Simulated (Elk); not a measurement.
# Density of states of CrPdO₂, spin by spin

CrPdO₂ (space group R3̄m, No. 166), a = 2.944 Å and c = 18.058 Å. A PBE+U calculation with U = 3.5 eV on Cr d in Elk (10 × 10 × 10 k-points). The cell is a computed one from the Materials Project. Zero is the Fermi level. The minority spin is drawn downwards.

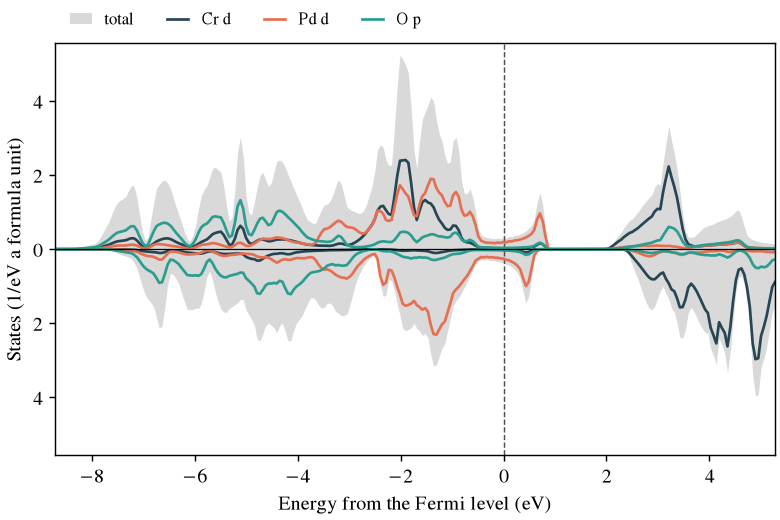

The two spins differ by 2.92 electrons a formula unit: a spin moment of 2.92 μB. At the Fermi level the majority spin has 0.32 and the minority spin 0.36 states per eV and formula unit. Of the few simple magnetic orders tried, parallel moments have the lowest energy. That alone doesn't make CrPdO₂ a ferromagnet, since spirals and orders with longer periods weren't among them. The curves by orbital count only what lies inside spheres round the atoms.

Measured cost: 1.8 min on 16 threads of Arm Neoverse V1, shared host (Elk, PBE+U, LAPW, spin-polarised, CrPdO2, 4 atoms, k-mesh 10×10×10).
